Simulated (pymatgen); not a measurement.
# Two forms of MnFeAs told apart by their powder lines

MnFeAs is shown here in two structures: tetragonal P4/nmm with a = 3.743 Å and c = 5.995 Å, and hexagonal P6̄2m with a = 6.263 Å and c = 3.544 Å. Both X-ray powder patterns were calculated from the crystal structure from 0° to 60° for Cu Kα₁ radiation (1.5406 Å) (kinematic theory, neutral, spherical atoms, the atoms at rest). Lines under 0.5 % of the strongest are left out.

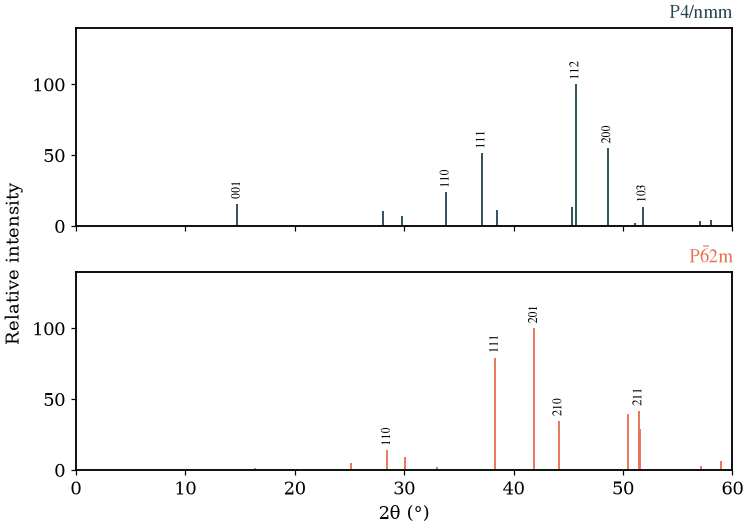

A line at 45.69° (100 %) points to P4/nmm: P6̄2m has none within 0.6° of it. A line at 41.91° (100 %) points to P6̄2m: P4/nmm has none within 0.6° of it. The P4/nmm form takes 14.0 Å³ an atom, the P6̄2m form 13.4 Å³. The simulation doesn't tell which of the two is stable.

Wall times of the underlying runs (pymatgen, X-ray powder pattern, MnFeAs): 2 runs, 1.2 s each, on 1 thread of Arm Neoverse V2, shared host.
